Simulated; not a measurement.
# WS₂: electron bands, by element

Tungstenite (WS₂), hexagonal, space group P6₃/mmc (No. 194); a = 3.180 Å and c = 12.500 Å. A PBE calculation with spin–orbit coupling by the program (a plane-wave cutoff of 280 eV and 12 × 12 × 4 k-points). The size of the dots shows how much of each state lies on each element, as shares of the weight projected on atoms.

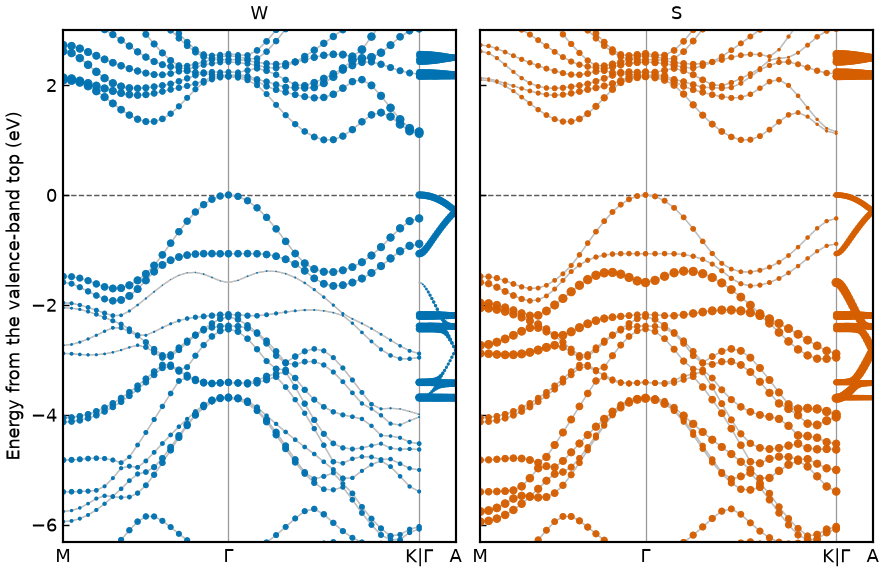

At the valence-band top, at Γ, 61 % of the weight lies on W and 39 % on S. At the conduction-band bottom, between K and Γ (about 50 % of the way from K), 55 % of the weight lies on W and 45 % on S. Along this path the valence-band top lies at Γ and the conduction-band bottom between K and Γ (about 50 % of the way from K). The gap between them is 1.00 eV and indirect; the smallest vertical gap is 1.54 eV, at K. PBE as a rule gives too small a gap, so the measured one is probably larger.

Run time: 42 s on 4 threads of Arm Neoverse V1, shared host (SCF and bands, PBE, spin-orbit, WS2, 6 atoms, k-mesh 12×12×4, cutoff 280 eV).
